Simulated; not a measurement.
# SiNH (singlet): correlated methods under varied settings at a displaced geometry (v1)

Aim: run SiNH (singlet) at one geometry under a spread of methods and options, and see what each costs and gives.

Computed with an electronic-structure code, Gaussian basis. Level: the settings change from run to run.

8 further runs of the same task are left out: 3 that didn't finish, 5 set aside as unsound or not needed. Runs told in other sessions of the task aren't counted.

### Step 1. The system

The geometry is a PBE0/def2-TZVP stationary point (not a proven minimum) with its atoms shifted at random (size 0.040 Å).

3 atoms, charge 0, spin multiplicity 1.

Atoms are counted from 1 here; the program's logs count them from 0.

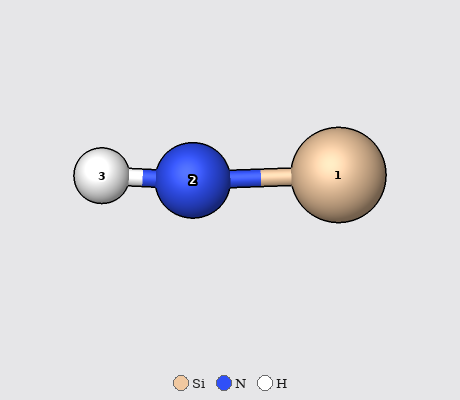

The structure; silicon light orange, nitrogen blue, hydrogen white; atoms are numbered from 1 in the order of the file.

As a file:

```xyz
3
charge 0, multiplicity 1
Si   -0.0154   -0.0090   -1.3420
N    -0.0163   -0.0252    0.1925
H     0.0317    0.0342    1.1495
```

### Step 2. CCSD(T) on RHF/6-31++G**

Input file in.yaml:

```yaml
crystal:
  periodic: [false, false, false]
  atoms:
    - {symbol: Si, position_ang: [-0.015433, -0.009008, -1.341990]}
    - {symbol: N, position_ang: [-0.016266, -0.025151, 0.192494]}
    - {symbol: H, position_ang: [0.031698, 0.034159, 1.149496]}
basis:
  gaussian: {orbitals: "6-31++G**", fitting: {mean_field: def2-universal-jkfit}}
magnetization: {spin_polarized: false}
correlation: {method: ccsd_t, electrons: outside_noble_gas, diis_vectors: 1}
```

Started as:

```
$ dft run in.yaml --threads 1 --pin off --events-out ev --progress --plain --max-ram 2393MiB
```

Output:

```text
Functional definition: HF
  name "HF"
  cite "Fock, Z. Phys. 61, 126 (1930) doi:10.1007/BF01340294"
  parent pbe
  exchange = exact_x
  correlation = 0
223 factors; integrals over basis functions are off by at most 1.0e-1 eV
mean field evaluation 1: about -9353.9438 eV, gradient 4.6e1 eV
mean field evaluation 2: about -9354.3130 eV, gradient 4.4e1 eV
mean field evaluation 4: about -9358.7489 eV, gradient 5.5e-1 eV
mean field evaluation 8: about -9353.9408 eV, gradient 4.6e1 eV
mean field -9358.75091204 eV, -343.9277524283 hartree, gradient 1.5e-6 eV, S^2 0.000000; 0 other end points of the search recorded, 0 dependent functions left out
6 core orbitals not correlated: weight in the atoms' cores, before any rotation towards them, 1.000 or more for the frozen orbitals, at most 0.000 for the correlated occupied ones
reference -9358.75091204 eV, -343.9277524283 hartree; 5, 5 occupied and 37, 37 virtual orbitals, 223 factors
second order -6.85602816 eV of doubles, -0.00000000 eV of singles
cycle   1  -6.86980505 eV  change   -1.4e-2 eV  update   1.0e-1
cycle   2  -7.13415681 eV  change   -2.6e-1 eV  update   3.4e-2
cycle   3  -7.16690762 eV  change   -3.3e-2 eV  update   2.0e-2
cycle   4  -7.21132328 eV  change   -4.4e-2 eV  update   9.0e-3
cycle   5  -7.21871499 eV  change   -7.4e-3 eV  update   5.1e-3
cycle   6  -7.22234143 eV  change   -3.6e-3 eV  update   1.7e-3
cycle   7  -7.22245879 eV  change   -1.2e-4 eV  update   1.2e-3
cycle   8  -7.22351715 eV  change   -1.1e-3 eV  update   6.2e-4
cycle   9  -7.22366935 eV  change   -1.5e-4 eV  update   2.8e-4
cycle  10  -7.22370208 eV  change   -3.3e-5 eV  update   8.1e-5
cycle  11  -7.22369365 eV  change    8.4e-6 eV  update   2.6e-5
cycle  12  -7.22368507 eV  change    8.6e-6 eV  update   8.6e-6
cycle  13  -7.22367884 eV  change    6.2e-6 eV  update   2.6e-6
perturbative correction -0.30323268 eV, -0.0111435956 hartree
Total energy: -9366.27782356 eV, -344.2043613247 hartree
```

Wall time 0.45 s (1 thread of Arm Neoverse V1, shared host).

From the report: correlation -7.5269 eV; T1 0.023; largest double amplitude 0.04.

### Step 3. MP2 on RHF/6-31++G**

Input file in.yaml:

```yaml
crystal:
  periodic: [false, false, false]
  atoms:
    - {symbol: Si, position_ang: [-0.015433, -0.009008, -1.341990]}
    - {symbol: N, position_ang: [-0.016266, -0.025151, 0.192494]}
    - {symbol: H, position_ang: [0.031698, 0.034159, 1.149496]}
basis:
  gaussian: {orbitals: "6-31++G**"}
magnetization: {spin_polarized: false}
correlation: {method: mp2, electrons: outside_noble_gas}
```

Same command.

Output:

```text
Functional definition: HF
  name "HF"
  cite "Fock, Z. Phys. 61, 126 (1930) doi:10.1007/BF01340294"
  parent pbe
  exchange = exact_x
  correlation = 0
420 factors; integrals over basis functions are off by at most 1.2e-3 eV
mean field evaluation 1: about -9353.9336 eV, gradient 4.6e1 eV
mean field evaluation 2: about -9353.9422 eV, gradient 4.6e1 eV
mean field evaluation 4: about -9358.7083 eV, gradient 3.2e0 eV
mean field evaluation 8: about -9358.7518 eV, gradient 1.5e-4 eV
mean field -9358.75180934 eV, -343.9277854033 hartree, gradient 1.4e-6 eV, S^2 0.000000; 0 other end points of the search recorded, 0 dependent functions left out
6 core orbitals not correlated: weight in the atoms' cores, before any rotation towards them, 1.000 or more for the frozen orbitals, at most 0.000 for the correlated occupied ones
reference -9358.75180934 eV, -343.9277854033 hartree; 5, 5 occupied and 37, 37 virtual orbitals, 420 factors
second order -6.85556068 eV of doubles, -0.00000000 eV of singles
Total energy: -9365.60737002 eV, -344.1797226114 hartree
```

Run time: 0.27 s. Hardware: 1 thread of Arm Neoverse V1, shared host.

### Step 4. BCCD(T) on RHF/def2-SVPD

Changes to in.yaml since step 3:

```diff
@@ -7,4 +7,5 @@
 basis:
-  gaussian: {orbitals: "6-31++G**"}
+  gaussian: {orbitals: def2-SVPD}
 magnetization: {spin_polarized: false}
-correlation: {method: mp2, electrons: outside_noble_gas}
+correlation: {method: bccd_t, electrons: valence}
+scf: {lower_state_search: off}
```

Launched as before.

Output:

```text
Functional definition: HF
  name "HF"
  cite "Fock, Z. Phys. 61, 126 (1930) doi:10.1007/BF01340294"
  parent pbe
  exchange = exact_x
  correlation = 0
these checks for a lower state are left out or cut short: stability, starts, cluster_reference, orbital_swaps, neighbouring_geometries, increment
503 factors; integrals over basis functions are off by at most 1.3e-3 eV
mean field evaluation 1: about -9351.7287 eV, gradient 3.9e1 eV
mean field evaluation 2: about -9351.7287 eV, gradient 3.9e1 eV
mean field evaluation 4: about -9355.3878 eV, gradient 2.4e0 eV
mean field evaluation 8: about -9355.4172 eV, gradient 9.6e-2 eV
mean field -9355.41722186 eV, -343.8052415737 hartree, gradient 8.4e-7 eV, S^2 0.000000; 0 other end points of the search recorded, 0 dependent functions left out
6 core orbitals not correlated: weight in the atoms' cores, before any rotation towards them, 1.000 or more for the frozen orbitals, at most 0.000 for the correlated occupied ones
reference -9355.41722186 eV, -343.8052415737 hartree; 5, 5 occupied and 41, 41 virtual orbitals, 503 factors
second order -7.15809120 eV of doubles, -0.00000000 eV of singles
cycle   1  -7.17147513 eV  change   -1.3e-2 eV  update   1.0e-1
cycle   2  -7.41045099 eV  change   -2.4e-1 eV  update   4.1e-2
cycle   3  -7.51087797 eV  change   -1.0e-1 eV  update   2.3e-2
cycle   4  -7.50756771 eV  change    3.3e-3 eV  update   6.6e-3
cycle   5  -7.50610429 eV  change    1.5e-3 eV  update   2.3e-3
cycle   6  -7.50664756 eV  change   -5.4e-4 eV  update   7.7e-4
cycle   7  -7.50636437 eV  change    2.8e-4 eV  update   2.5e-4
cycle   8  -7.50621473 eV  change    1.5e-4 eV  update   6.0e-5
cycle   9  -7.50619785 eV  change    1.7e-5 eV  update   1.9e-5
cycle  10  -7.50618706 eV  change    1.1e-5 eV  update   4.6e-6
perturbative correction -0.38138871 eV, -0.0140157766 hartree
Total energy: -9363.30479763 eV, -344.0951046368 hartree
Checks for a lower state left out: stability, starts, cluster_reference, orbital_swaps, neighbouring_geometries, increment
```

Run time: 0.66 s. Hardware: 1 thread of Arm Neoverse V1, shared host.

From the report: correlation -7.8876 eV; largest double amplitude 0.08.

### Step 5. CASCI(2,7)/6-31G*

Input file in.yaml:

```yaml
crystal:
  periodic: [false, false, false]
  atoms:
    - {symbol: Si, position_ang: [-0.015433, -0.009008, -1.341990]}
    - {symbol: N, position_ang: [-0.016266, -0.025151, 0.192494]}
    - {symbol: H, position_ang: [0.031698, 0.034159, 1.149496]}
basis:
  gaussian: {orbitals: "6-31G*"}
correlation: {active_space: {window: {electrons: 2, orbitals: 7}, fixed_orbitals: true}}
output: {forces: true}
```

The command is unchanged.

Output:

```text
Functional definition: HF
  name "HF"
  cite "Fock, Z. Phys. 61, 126 (1930) doi:10.1007/BF01340294"
  parent pbe
  exchange = exact_x
  correlation = 0
335 factors; integrals over basis functions are off by at most 9.0e-4 eV
mean field evaluation 1: about -9354.8615 eV, gradient 4.0e1 eV
mean field evaluation 2: about -9354.8707 eV, gradient 4.0e1 eV
mean field evaluation 4: about -9358.4345 eV, gradient 2.7e0 eV
mean field evaluation 8: about -9358.4641 eV, gradient 6.7e-5 eV
mean field -9358.46412649 eV, -343.9172132538 hartree, gradient 1.0e-6 eV, S^2 0.000000; 0 other end points of the search recorded, 0 dependent functions left out
reference -9358.46412649 eV, -343.9172132538 hartree; 11, 11 occupied and 25, 25 virtual orbitals, 335 factors
state -9358.64779168 eV, -343.9239628249 hartree
the calculation of the forces begins
Total energy: -9358.64779168 eV, -343.9239628249 hartree
Atom 0 at    -0.015433    -0.009008    -1.341990 Å, force    -0.039501    -0.056457    -0.006795 eV/Å
Atom 1 at    -0.016266    -0.025151     0.192494 Å, force     0.015626     0.039250    -1.733407 eV/Å
Atom 2 at     0.031698     0.034159     1.149496 Å, force     0.023874     0.017208     1.740202 eV/Å
Dipole moment:     0.016190     0.023147     0.002075 e Å
```

Wall time 0.27 s (1 thread of Arm Neoverse V1, shared host).

From the report: 29 determinants; active occupations 1.98, 0.02, 0.00, 0.00, 0.00, 0.00, 0.00.

### Step 6. HF/aug-cc-pVDZ

Changes to in.yaml since step 5:

```diff
@@ -7,4 +7,5 @@
 basis:
-  gaussian: {orbitals: "6-31G*"}
-correlation: {active_space: {window: {electrons: 2, orbitals: 7}, fixed_orbitals: true}}
-output: {forces: true}
+  gaussian: {orbitals: aug-cc-pVDZ}
+magnetization: {spin_polarized: false}
+hamiltonian: {xc: hf}
+output: {orbitals: {seedname: orbitals}}
```

The command is unchanged.

Output:

```text
Functional definition: HF
  name "HF"
  cite "Fock, Z. Phys. 61, 126 (1930) doi:10.1007/BF01340294"
  parent pbe
  exchange = exact_x
  correlation = 0
593 factors; integrals over basis functions are off by at most 1.2e-3 eV
mean field evaluation 1: about -9354.3050 eV, gradient 4.6e1 eV
mean field evaluation 2: about -9354.3058 eV, gradient 4.6e1 eV
mean field evaluation 4: about -9359.0800 eV, gradient 3.2e0 eV
mean field evaluation 8: about -9359.1250 eV, gradient 1.5e-4 eV
mean field -9359.12501707 eV, -343.9415005346 hartree, gradient 2.3e-5 eV, S^2 0.000000; 0 other end points of the search recorded, 0 dependent functions left out
reference -9359.12501707 eV, -343.9415005346 hartree; 11, 11 occupied and 48, 48 virtual orbitals, 593 factors
Total energy: -9359.12501707 eV, -343.9415005346 hartree
```

Run time: 0.39 s. Hardware: 1 thread of Arm Neoverse V1, shared host.

### Step 7. The runs in one table

```tsv
level	correlated	functions	energy (eV)	time
CCSD(T) on RHF/6-31++G**	outside noble gas	48	-9366.2778	0.45 s
MP2 on RHF/6-31++G**	outside noble gas	48	-9365.6074	0.27 s
BCCD(T) on RHF/def2-SVPD	valence	52	-9363.3048	0.66 s
CASCI(2,7)/6-31G*		36	-9358.6478	0.27 s
HF/aug-cc-pVDZ		59	-9359.1250	0.39 s
```

### Step 8. Results

```
quantity                             value
    runs                                 5
quickest      MP2 on RHF/6-31++G**, 0.27 s
 slowest  BCCD(T) on RHF/def2-SVPD, 0.66 s
```

Total energies in different bases, with other cores or another treatment of relativity can't be set against each other. BCCD(T) on RHF/def2-SVPD took 2 times as long as MP2 on RHF/6-31++G**; the jobs differ in more than the method.
